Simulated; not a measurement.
# CH₅AlFGaO: one molecule under many settings, part 2 of 2

Gaussian basis; the settings change from run to run.

### Step 7. PBEsol/def2-SVP

Set apart from the defaults: unrestricted orbitals, density fitting with cc-pVTZ-jkfit, finite nuclei, D3(BJ) with three-body dispersion.

in.yaml

```yaml
crystal:
  periodic: [false, false, false]
  atoms:
    - {symbol: O, position_ang: [-2.245485, -0.218061, 0.061079]}
    - {symbol: Al, position_ang: [-0.550000, -0.094299, 0.017132]}
    - {symbol: Ga, position_ang: [0.832820, -2.188626, 0.067556]}
    - {symbol: C, position_ang: [0.322223, 1.692503, -0.074569]}
    - {symbol: F, position_ang: [1.712365, 1.468570, -0.096774]}
    - {symbol: H, position_ang: [-2.863975, 0.510210, 0.046428]}
    - {symbol: H, position_ang: [1.273893, -2.943248, -1.246410]}
    - {symbol: H, position_ang: [1.339647, -2.836948, 1.414116]}
    - {symbol: H, position_ang: [0.069476, 2.269180, -0.972639]}
    - {symbol: H, position_ang: [0.109025, 2.340718, 0.784081]}
basis:
  gaussian: {orbitals: def2-SVP, fitting: {mean_field: cc-pVTZ-jkfit}, nuclear_model: gaussian}
magnetization: {spin_polarized: true, initial_magnetization: 0}
hamiltonian: {xc: {name: PBEsol}, dispersion: d3bjatm}
output: {forces: true}
```

Run with:

```console
dft run in.yaml --threads 4 --pin off --events-out ev --progress --plain --max-ram 10444MiB
```

Log, cut to the lines that bear on the results:

```text
Functional definition: PBEsol
  name "PBEsol"
  cite "Perdew et al., Phys. Rev. Lett. 100, 136406 (2008) doi:10.1103/PhysRevLett.100.136406"
  cite "Perdew, Burke & Ernzerhof, Phys. Rev. Lett. 77, 3865 (1996) doi:10.1103/PhysRevLett.77.3865"
  parent pbesol
[...]
715 factors; integrals over basis functions are off by at most 1.3e-1 eV
[...]
mean field -64754.17523164 eV, -2379.6720478063 hartree, gradient 5.5e-5 eV, S^2 0.000000; 0 other end points of the search recorded, 0 dependent functions left out
[...]
reference -64754.17527676 eV, -2379.6720494643 hartree; 36, 36 occupied and 81, 81 virtual orbitals, 715 factors
Total energy: -64754.25235238 eV, -2379.6748819413 hartree
Atom 0 at    -2.245485    -0.218061     0.061079 Å, force     0.014626    -0.672454     0.026549 eV/Å
Atom 1 at    -0.550000    -0.094299     0.017132 Å, force     0.506479    -0.094249    -0.008097 eV/Å
Atom 2 at     0.832820    -2.188626     0.067556 Å, force    -0.122100     0.241282    -0.006677 eV/Å
Atom 3 at     0.322223     1.692503    -0.074569 Å, force     0.711875    -0.602088     0.007988 eV/Å
Atom 4 at     1.712365     1.468570    -0.096774 Å, force    -0.076496    -0.133852     0.007066 eV/Å
Atom 5 at    -2.863975     0.510210     0.046428 Å, force    -0.571733     0.606060    -0.010800 eV/Å
Atom 6 at     1.273893    -2.943248    -1.246410 Å, force     0.039952    -0.064510    -0.089345 eV/Å
Atom 7 at     1.339647    -2.836948     1.414116 Å, force     0.044076    -0.057178     0.092218 eV/Å
Atom 8 at     0.069476     2.269180    -0.972639 Å, force    -0.285174     0.366912    -0.541450 eV/Å
Atom 9 at     0.109025     2.340718     0.784081 Å, force    -0.261504     0.410077     0.522547 eV/Å
Dipole moment:    -0.446281     0.378458    -0.004691 e Å
```

It took 1.8 s on 4 threads of Arm Neoverse V2, shared host.

Largest force 0.932 eV/Å, dipole 2.81 D, ⟨S²⟩ 0.000.

### Step 8. wB97M-V/pcseg-2

Options: unrestricted orbitals, coordinates scaled by 1.05, a grid of angular degree 11.

in.yaml

```yaml
crystal:
  periodic: [false, false, false]
  atoms:
    - {symbol: O, position_ang: [-2.357759, -0.228964, 0.064133]}
    - {symbol: Al, position_ang: [-0.577500, -0.099014, 0.017989]}
    - {symbol: Ga, position_ang: [0.874461, -2.298057, 0.070934]}
    - {symbol: C, position_ang: [0.338334, 1.777128, -0.078298]}
    - {symbol: F, position_ang: [1.797983, 1.541999, -0.101613]}
    - {symbol: H, position_ang: [-3.007173, 0.535721, 0.048749]}
    - {symbol: H, position_ang: [1.337588, -3.090411, -1.308731]}
    - {symbol: H, position_ang: [1.406630, -2.978795, 1.484822]}
    - {symbol: H, position_ang: [0.072950, 2.382639, -1.021271]}
    - {symbol: H, position_ang: [0.114476, 2.457754, 0.823285]}
basis:
  gaussian: {orbitals: pcseg-2, final_grid: {core_spheres: 5, valence_spheres: 4, degree: 11}}
magnetization: {spin_polarized: true, initial_magnetization: 0}
hamiltonian: {xc: {name: wB97M-V}}
output: {forces: true}
```

Launched as before.

Log, cut to the lines that bear on the results:

```text
Functional definition: wB97M-V
  name "wB97M-V"
  cite "Mardirossian & Head-Gordon, J. Chem. Phys. 144, 214110 (2016) doi:10.1063/1.4952647"
  cite "Becke, J. Chem. Phys. 107, 8554 (1997) doi:10.1063/1.475007"
  cite "Vydrov & Van Voorhis, J. Chem. Phys. 133, 244103 (2010) doi:10.1063/1.3521275"
  # Of w^i u^j: cxij and so on, Table III.
[...]
  gx(w, u) = 1 - cx + cx01*u + cx10*w
  gss(w, u) = css00 + css04*u^4 + css10*w + css20*w^2 + css43*w^4*u^3
  gos(w, u) = cos00 + cos10*w + (cos20 + cos21*u)*w^2 + (cos60 + cos61*u)*w^6
[...]
      + integral(e_c_pw_mod_opposite_spin*gos(b97_w_opposite, b97_u_opposite)) + vv10(b, c)
1380 factors; their error is unknown
319 factors; integrals over basis functions are off by at most 1.9e-5 eV
[...]
Atom 0 at    -2.357759    -0.228964     0.064133 Å, force     0.470883     1.693070    -0.077659 eV/Å
Atom 1 at    -0.577500    -0.099014     0.017989 Å, force    -0.753278     0.159572     0.010023 eV/Å
Atom 2 at     0.874461    -2.298057     0.070934 Å, force     0.117402    -0.172587     0.003476 eV/Å
Atom 3 at     0.338334     1.777128    -0.078298 Å, force     0.236690     0.588499    -0.030298 eV/Å
Atom 4 at     1.797983     1.541999    -0.101613 Å, force    -1.827213     0.308960     0.028001 eV/Å
Atom 5 at    -3.007173     0.535721     0.048749 Å, force     1.480672    -1.594407     0.029245 eV/Å
Atom 6 at     1.337588    -3.090411    -1.308731 Å, force    -0.321607     0.539250     0.875523 eV/Å
Atom 7 at     1.406630    -2.978795     1.484822 Å, force    -0.366243     0.468476    -0.898544 eV/Å
Atom 8 at     0.072950     2.382639    -1.021271 Å, force     0.511602    -0.941155     1.355528 eV/Å
Atom 9 at     0.114476     2.457754     0.823285 Å, force     0.451092    -1.049677    -1.295295 eV/Å
Dipole moment:    -0.443071     0.337151    -0.003107 e Å
```

Run time: 12 s. Hardware: 4 threads of Arm Neoverse V2, shared host; peak memory 1 GiB.

Largest force 2.176 eV/Å, dipole 2.67 D, ⟨S²⟩ 0.000.

### Step 9. wB97M-V/STO-3G

Set apart from the defaults: charge +1, multiplicity 2.

in.yaml

```yaml
crystal:
  periodic: [false, false, false]
  atoms:
    - {symbol: O, position_ang: [-2.245485, -0.218061, 0.061079]}
    - {symbol: Al, position_ang: [-0.550000, -0.094299, 0.017132]}
    - {symbol: Ga, position_ang: [0.832820, -2.188626, 0.067556]}
    - {symbol: C, position_ang: [0.322223, 1.692503, -0.074569]}
    - {symbol: F, position_ang: [1.712365, 1.468570, -0.096774]}
    - {symbol: H, position_ang: [-2.863975, 0.510210, 0.046428]}
    - {symbol: H, position_ang: [1.273893, -2.943248, -1.246410]}
    - {symbol: H, position_ang: [1.339647, -2.836948, 1.414116]}
    - {symbol: H, position_ang: [0.069476, 2.269180, -0.972639]}
    - {symbol: H, position_ang: [0.109025, 2.340718, 0.784081]}
basis:
  gaussian: {orbitals: STO-3G}
total_charge: 1
magnetization: {spin_polarized: true, initial_magnetization: 1}
hamiltonian: {xc: {name: wB97M-V}}
```

Launched as before.

Log, cut to the lines that bear on the results:

```text
Functional definition: wB97M-V
  name "wB97M-V"
  cite "Mardirossian & Head-Gordon, J. Chem. Phys. 144, 214110 (2016) doi:10.1063/1.4952647"
  cite "Becke, J. Chem. Phys. 107, 8554 (1997) doi:10.1063/1.475007"
  cite "Vydrov & Van Voorhis, J. Chem. Phys. 133, 244103 (2010) doi:10.1063/1.3521275"
  # Of w^i u^j: cxij and so on, Table III.
[...]
  gx(w, u) = 1 - cx + cx01*u + cx10*w
  gss(w, u) = css00 + css04*u^4 + css10*w + css20*w^2 + css43*w^4*u^3
  gos(w, u) = cos00 + cos10*w + (cos20 + cos21*u)*w^2 + (cos60 + cos61*u)*w^6
[...]
      + integral(e_c_pw_mod_opposite_spin*gos(b97_w_opposite, b97_u_opposite)) + vv10(b, c)
553 factors; integrals over basis functions are off by at most 1.1e-4 eV
199 factors; integrals over basis functions are off by at most 1.1e-6 eV
[...]
mean field -64078.86967702 eV, -2354.8550264126 hartree, gradient 6.3e-6 eV, S^2 0.762673; 6 other end points of the search recorded, 0 dependent functions left out
reference -64078.86971000 eV, -2354.8550276246 hartree; 36, 35 occupied and 11, 12 virtual orbitals, 553 factors
Total energy: -64078.86971000 eV, -2354.8550276246 hartree
```

Run time: 46 s. Hardware: 4 threads of Arm Neoverse V2, shared host; peak memory 0.4 GiB.

⟨S²⟩ 0.763.

### Step 10. revPBE/6-31G*

Set apart from the defaults: charge +1, multiplicity 2, atoms shaken by 0.15 Å, the search for lower states set to full.

in.yaml

```yaml
crystal:
  periodic: [false, false, false]
  atoms:
    - {symbol: O, position_ang: [-2.312864, -0.147168, -0.185204]}
    - {symbol: Al, position_ang: [-0.610754, -0.117304, 0.032442]}
    - {symbol: Ga, position_ang: [0.922694, -2.086167, -0.120102]}
    - {symbol: C, position_ang: [0.265397, 1.756413, -0.088248]}
    - {symbol: F, position_ang: [1.740621, 1.307577, 0.050502]}
    - {symbol: H, position_ang: [-2.653654, 0.385702, -0.099775]}
    - {symbol: H, position_ang: [1.073331, -3.091948, -1.295010]}
    - {symbol: H, position_ang: [1.364604, -2.851829, 1.402921]}
    - {symbol: H, position_ang: [0.277633, 2.069647, -0.944919]}
    - {symbol: H, position_ang: [0.099741, 2.230026, 0.553216]}
basis:
  gaussian: {orbitals: "6-31G*"}
total_charge: 1
magnetization: {spin_polarized: true, initial_magnetization: 1}
hamiltonian: {xc: {name: revPBE}}
scf: {lower_state_search: full}
```

The command is unchanged.

Log, cut to the lines that bear on the results:

```text
Functional definition: revPBE
  name "revPBE"
  cite "Zhang & Yang, Phys. Rev. Lett. 80, 890 (1998) doi:10.1103/PhysRevLett.80.890"
  cite "Perdew, Burke & Ernzerhof, Phys. Rev. Lett. 77, 3865 (1996) doi:10.1103/PhysRevLett.77.3865"
[...]
1250 factors; their error is unknown
[...]
mean field -64823.23936610 eV, -2382.2101079345 hartree, gradient 1.6e-5 eV, S^2 0.754822; 7 other end points of the search recorded, 0 dependent functions left out
reference -64823.23943540 eV, -2382.2101104812 hartree; 36, 35 occupied and 73, 74 virtual orbitals, 1250 factors
Total energy: -64823.23943540 eV, -2382.2101104812 hartree
```

Wall time 4.8 s (4 threads of Arm Neoverse V2, shared host).

⟨S²⟩ 0.755.

### Step 11. The runs in one table

| level | charge | multiplicity | geometry | functions | energy (eV) | time |
| --- | --- | --- | --- | --- | --- | --- |
| BLYP/6-31G | 0 | 1 | relaxed | 79 | -64846.409 | 1.8 s |
| r2SCAN/pcseg-2 | 0 | 3 | scaled | 237 | -64854.674 | 48 s |
| PBE0-DH/def2-TZVPD | 0 | 1 | relaxed | 259 | -64841.091 | 25 s |
| wB97X-V/ANO-RCC-VTZP | 0 | 1 | relaxed | 237 | -65387.984 | 17 s |
| rPW86-PBE/def2-TZVPD | 0 | 1 | relaxed | 259 | -64893.399 | 11 s |
| PBEsol/def2-SVP | 0 | 1 | relaxed | 117 | -64754.252 | 1.8 s |
| wB97M-V/pcseg-2 | 0 | 1 | scaled | 237 | -64855.840 | 12 s |
| wB97M-V/STO-3G | 1 | 2 | relaxed | 47 | -64078.870 | 46 s |
| revPBE/6-31G* | 1 | 2 | shaken | 109 | -64823.239 | 4.8 s |

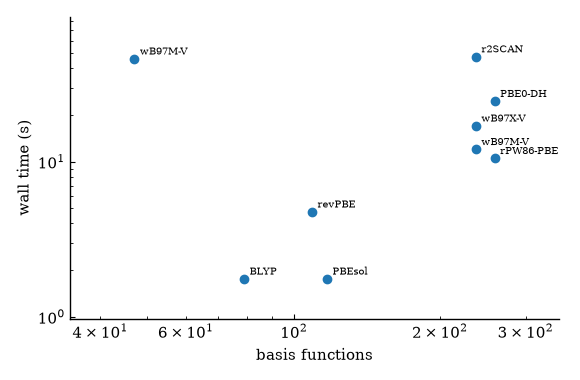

Wall time against the number of basis functions (shared host).

### Step 12. Summary of results

This closing draws on all 2 parts.

| quantity | value |
| --- | --- |
| runs | 9 |
| quickest | BLYP/6-31G, 1.8 s |
| slowest | r2SCAN/pcseg-2, 48 s |
| spread of total energies, same state and geometry | 633.7 eV |
| dipole, same state and geometry | 2.45 to 2.94 D |

In words: r2SCAN/pcseg-2 took 27 times as long as BLYP/6-31G. The jobs differ in tasks and options as well as level. Total energies at one charge and spin differ by 634 eV between levels, so only differences within one level mean anything. Some of these runs are scalar-relativistic and others not, which shifts the totals of all-electron atoms past neon by several eV an atom and more; core potentials, where a basis has them, take the core out of the total altogether. At the PBE0-D4/def2-TZVP geometry and in the same state, the sound runs without point charges leave forces up to 2.55 eV/Å (BLYP/6-31G). At that geometry and state the dipole changes by 20 % between the lowest and highest value.
